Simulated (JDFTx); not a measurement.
# Run report: CuI, band-structure run

The run: band-structure run of CuI (F-43m, 2 atoms in the cell). Method and program: Kohn-Sham DFT of a periodic cell, r2SCAN, SG15-PBE-1.2, no spin polarisation (JDFTx 1.7.0 (patched build)).

The structure derives from an entry of the Crystallography Open Database.

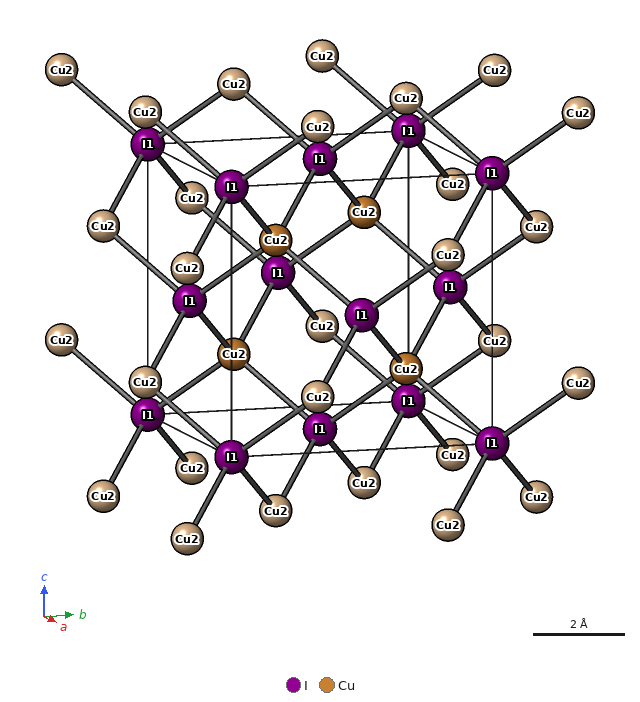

Figure 1. The structure as given in the input (ball-and-stick view of the cell 4 times as large as that of the calculation, set on its symmetry axes, seen slightly off an axis; neighbours outside the cell are drawn fainter; atoms are numbered from 1 in the order of the input). An atom can appear more than once, as a periodic image.

**The input**
```
lattice Face-Centered Cubic 11.4574094936
coords-type Lattice
ion I      0.0000000000     0.0000000000     0.0000000000 1
ion Cu     0.7500000000     0.7500000000     0.7500000000 1

ion-species pseudo/I.upf
ion-species pseudo/Cu.upf
elec-cutoff 50 400
elec-ex-corr mgga-x-r2scan mgga-c-r2scan
elec-smearing Fermi 0.0018374661
elec-n-bands 25
electronic-minimize nIterations 30 energyDiffThreshold 1e-06
davidson-band-ratio 1.3
forces-output-coords Cartesian
include path.kpoints
symmetries none
fix-electron-density run.$VAR

dump-name bands.$VAR
dump End Ecomponents EigStats BandEigs Kpoints Forces
```

**File path.kpoints**
```
kpoint +0.0000000000 +0.0000000000 +0.0000000000 0.020000000000
kpoint +0.0714285714 +0.0000000000 +0.0714285714 0.020000000000
kpoint +0.1428571429 +0.0000000000 +0.1428571429 0.020000000000
kpoint +0.2142857143 +0.0000000000 +0.2142857143 0.020000000000
kpoint +0.2857142857 +0.0000000000 +0.2857142857 0.020000000000
kpoint +0.3571428571 +0.0000000000 +0.3571428571 0.020000000000
kpoint +0.4285714286 +0.0000000000 +0.4285714286 0.020000000000
kpoint +0.5000000000 +0.0000000000 +0.5000000000 0.020000000000
kpoint +0.5000000000 +0.0833333333 +0.5833333333 0.020000000000
kpoint +0.5000000000 +0.1666666667 +0.6666666667 0.020000000000
kpoint +0.5000000000 +0.2500000000 +0.7500000000 0.020000000000
kpoint +0.4375000000 +0.3125000000 +0.7500000000 0.020000000000
kpoint +0.3750000000 +0.3750000000 +0.7500000000 0.020000000000
kpoint +0.3281250000 +0.3281250000 +0.6562500000 0.020000000000
kpoint +0.2812500000 +0.2812500000 +0.5625000000 0.020000000000
kpoint +0.2343750000 +0.2343750000 +0.4687500000 0.020000000000
kpoint +0.1875000000 +0.1875000000 +0.3750000000 0.020000000000
kpoint +0.1406250000 +0.1406250000 +0.2812500000 0.020000000000
kpoint +0.0937500000 +0.0937500000 +0.1875000000 0.020000000000
kpoint +0.0468750000 +0.0468750000 +0.0937500000 0.020000000000
kpoint +0.0000000000 +0.0000000000 +0.0000000000 0.020000000000
kpoint +0.0833333333 +0.0833333333 +0.0833333333 0.020000000000
kpoint +0.1666666667 +0.1666666667 +0.1666666667 0.020000000000
kpoint +0.2500000000 +0.2500000000 +0.2500000000 0.020000000000
kpoint +0.3333333333 +0.3333333333 +0.3333333333 0.020000000000
kpoint +0.4166666667 +0.4166666667 +0.4166666667 0.020000000000
kpoint +0.5000000000 +0.5000000000 +0.5000000000 0.020000000000
kpoint +0.5250000000 +0.4500000000 +0.5250000000 0.020000000000
kpoint +0.5500000000 +0.4000000000 +0.5500000000 0.020000000000
kpoint +0.5750000000 +0.3500000000 +0.5750000000 0.020000000000
kpoint +0.6000000000 +0.3000000000 +0.6000000000 0.020000000000
kpoint +0.6250000000 +0.2500000000 +0.6250000000 0.020000000000
kpoint +0.5625000000 +0.2500000000 +0.6875000000 0.020000000000
kpoint +0.5000000000 +0.2500000000 +0.7500000000 0.020000000000
kpoint +0.5000000000 +0.2916666667 +0.7083333333 0.020000000000
kpoint +0.5000000000 +0.3333333333 +0.6666666667 0.020000000000
kpoint +0.5000000000 +0.3750000000 +0.6250000000 0.020000000000
kpoint +0.5000000000 +0.4166666667 +0.5833333333 0.020000000000
kpoint +0.5000000000 +0.4583333333 +0.5416666667 0.020000000000
kpoint +0.5000000000 +0.5000000000 +0.5000000000 0.020000000000
kpoint +0.4791666667 +0.4791666667 +0.5416666667 0.020000000000
kpoint +0.4583333333 +0.4583333333 +0.5833333333 0.020000000000
kpoint +0.4375000000 +0.4375000000 +0.6250000000 0.020000000000
kpoint +0.4166666667 +0.4166666667 +0.6666666667 0.020000000000
kpoint +0.3958333333 +0.3958333333 +0.7083333333 0.020000000000
kpoint +0.3750000000 +0.3750000000 +0.7500000000 0.020000000000
kpoint +0.6250000000 +0.2500000000 +0.6250000000 0.020000000000
kpoint +0.5833333333 +0.1666666667 +0.5833333333 0.020000000000
kpoint +0.5416666667 +0.0833333333 +0.5416666667 0.020000000000
kpoint +0.5000000000 +0.0000000000 +0.5000000000 0.020000000000
```

Run as:
```bash
jdftx -c 1 -i bands.in -o bands.out
```

**The program's output**
```
*************** JDFTx 1.7.0 (patched build) ***************

Input parsed successfully to the following command list (including defaults):
[... the input with its defaults ...]

---------- Initializing the Grid ----------
R =
[            0       5.7287       5.7287  ]
[       5.7287            0       5.7287  ]
[       5.7287       5.7287            0  ]
unit cell volume = 376.01
G =
[  -0.548395   0.548395   0.548395  ]
[   0.548395  -0.548395   0.548395  ]
[   0.548395   0.548395  -0.548395  ]
Minimum fftbox size, Smin = [  76  76  76  ]
Chosen fftbox size, S = [  80  80  80  ]

---------- Initializing tighter grid for wavefunction operations ----------
R =
[            0       5.7287       5.7287  ]
[       5.7287            0       5.7287  ]
[       5.7287       5.7287            0  ]
unit cell volume = 376.01
G =
[  -0.548395   0.548395   0.548395  ]
[   0.548395  -0.548395   0.548395  ]
[   0.548395   0.548395  -0.548395  ]
Minimum fftbox size, Smin = [  52  52  52  ]
Chosen fftbox size, S = [  54  54  54  ]

---------- Exchange Correlation functional ----------
Initialized LibXC exchange functional 'Re-regularized SCAN exchange by Furness et al'
Initialized LibXC correlation functional 'Re-regularized SCAN correlation by Furness et al'

---------- Setting up pseudopotentials ----------
Width of ionic core gaussian charges (only for fluid interactions / plotting) set to 0

Reading pseudopotential file 'pseudo/I.upf':
  'I' pseudopotential, 'PBE' functional
  Generated using ONCVPSP code by D. R. Hamann
  17 valence electrons, 0 orbitals, 6 projectors, 602 radial grid points, with lMax = 2
  Core radius for overlap checks: 2.82 bohrs.

Reading pseudopotential file 'pseudo/Cu.upf':
  'Cu' pseudopotential, 'PBE' functional
  Generated using ONCVPSP code by D. R. Hamann
  19 valence electrons, 0 orbitals, 6 projectors, 602 radial grid points, with lMax = 2
  Core radius for overlap checks: 1.69 bohrs.

Initialized 2 species with 2 total atoms.

Folded 50 k-points by 1x1x1 to 50 k-points.

---------- Setting up k-points, bands, fillings ----------
No reducable k-points.
Computing the number of bands and number of electrons
Calculating initial fillings.
nElectrons:  36.000000   nBands: 25   nStates: 50

----- Setting up reduced wavefunction bases (one per k-point) -----
average nbasis = 6350.240 , ideal nbasis = 6349.629

---------- Setting up ewald sum ----------
Optimum gaussian width for ewald sums = 2.601879 bohr.
Real space sum over 1331 unit cells with max indices [  5  5  5  ]
Reciprocal space sum over 2197 terms with max indices [  6  6  6  ]

---------- Allocating electronic variables ----------
Reading n from file 'run.n' ... done
Reading tau from file 'run.tau' ... done
Initializing wave functions:  (No orbitals for LCAO)  bandwidth-limited random numbers

----------- Band structure minimization -------------
Minimization will be done independently for each quantum number.

---- Minimization of quantum number:     0  [ +0.0000000 +0.0000000 +0.0000000 ]  0.040000000 ----
BandDavidson: Iter:   0  Eband: +0.726820481247609
BandDavidson: Iter:   1  Eband: +0.124273036902097  dEband: -6.025474e-01
BandDavidson: Iter:   2  Eband: -0.268750739130682  dEband: -3.930238e-01
BandDavidson: Iter:   3  Eband: -0.382241865639047  dEband: -1.134911e-01
[... 845 lines of inner loops ...]
BandDavidson: Iter:  13  Eband: -0.449337916568264  dEband: -1.011968e-06
BandDavidson: Iter:  14  Eband: -0.449338220761033  dEband: -3.041928e-07
BandDavidson: Converged (dEband<1.000000e-06)
	FillingsUpdate:  mu: +0.352726484  nElectrons: 36.000000

Dumping 'bands.eigStats' ...
	eMin: -3.899748 at state 19 ( [ +0.046875 +0.046875 +0.093750 ] spin 0 )
	HOMO: +0.321630 at state 0 ( [ +0.000000 +0.000000 +0.000000 ] spin 0 )
	mu  : +0.352726
	LUMO: +0.381256 at state 0 ( [ +0.000000 +0.000000 +0.000000 ] spin 0 )
	eMax: +0.851960 at state 5 ( [ +0.357143 +0.000000 +0.357143 ] spin 0 )
	HOMO-LUMO gap: +0.059626
	Optical gap  : +0.059626 at state 0 ( [ +0.000000 +0.000000 +0.000000 ] spin 0 )
Done!
```

**Key numbers**

| quantity | value |
| --- | --- |
| outcome | converged |
| space group (tolerance 0.01 Å) | F-43m (216) |
| electrons treated | 36 |
| gap on the band path | 1.62 eV |
| hardware | 1 thread of Arm Neoverse V1, 24 GiB of memory available, shared host |
| wall time | 8.3 min |
| peak memory | 0.24 GiB |

Points of doubt noted for this run: coarse mesh; metagga forces on grid. The k-point mesh is coarse for a cell of this size, so the results may not be converged.
